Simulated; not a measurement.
**NaI: density, localisation and related maps**

Input

```
crystal:
  lattice:
    bravais: fcc
    a: 6.4728
  space_group: 225
  atoms:
    - { symbol: Na, position: [0.0, 0.0, 0.0] }
    - { symbol: I, position: [0.5, 0.0, 0.0] }
  reduce_to_primitive: true
basis:
  ecutwfc: 420.0
kpoints:
  mp_grid:
    kspacing: 0.4
hamiltonian:
  xc: pbesol
  dispersion: d3bj
  pseudopotentials:
    kind: paw
scf:
  max_iter: 100
  occupations:
    method: fixed
output:
  write_density: true
  volumetric_format: npy
  elf: true
  xc_energy_on_converged_density: [pbe, rpbe, lda]
```

Below, planes, directions and counts refer to the conventional cell (a = 6.47 Å, b = 6.47 Å, c = 6.47 Å, α = 90.00°, β = 90.00°, γ = 90.00°).

Space group Fm-3m.

These are results of DFT PBEsol, plane waves, PAW, not measurements.

Core electrons are frozen (PAW), and the valence fields are smoothed inside the atomic spheres.

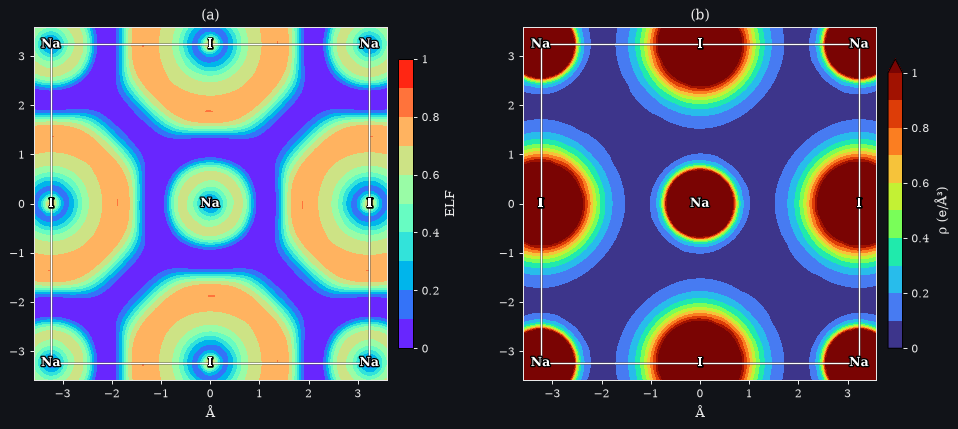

Figure 1. (a) ELF; (b) valence charge density (pseudo) on the (001) plane of the conventional cell.

Q: Read the bonding off the picture.

A:
- Atoms in the plane: Na and I.
- Na–I (3.24 Å): the density is about 0.13 e/Å³ at the midpoint, with its minimum of 0.06 e/Å³ about 1.2 Å from Na; the ELF peaks at about 0.80 in the valence shell of I, 1.3 Å from its nucleus, and falls to about 0 next to Na; an ionic contact with no shared pair.
- Between the atoms the lowest density in this plane is 0.02 e/Å³.

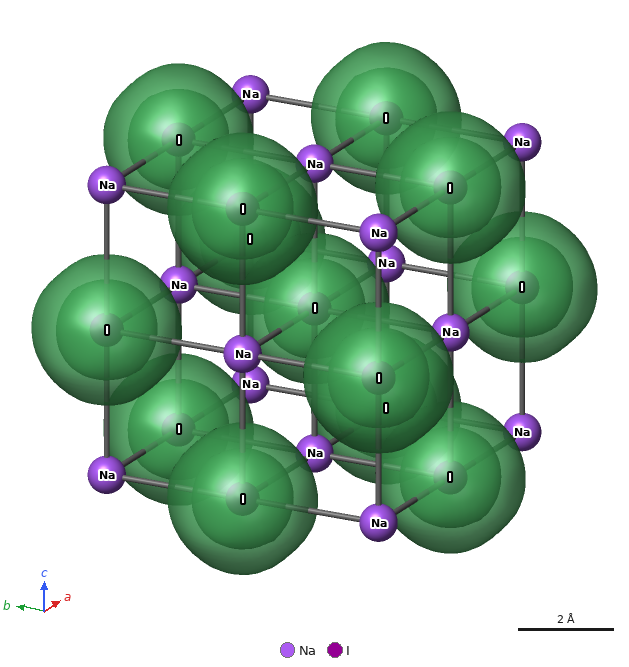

Figure 2. Isosurface of the ELF at 0.7 (green), seen at an oblique angle. Only the valence region is drawn (cores and ρ < 0.01 e/Å³ removed). Sticks mark near contacts.

Q: Where are the electrons localised?

A: At this value the surface marks out four regions wrapped around I (the valence shell of each), counted in one cell of 8 atoms. Regions shared between cells count once.

Q: Does the calculation make it a metal, or give it a gap?

A: It is gapped, with a Kohn–Sham gap of 3.5 eV on the k-point mesh, an upper bound to the gap of this method.

Run time: the run behind this (2 atoms in its input) took 0.7 s on one thread of Intel Xeon Platinum 8581C (Emerald Rapids). The host was shared with other jobs. The program was a development build.
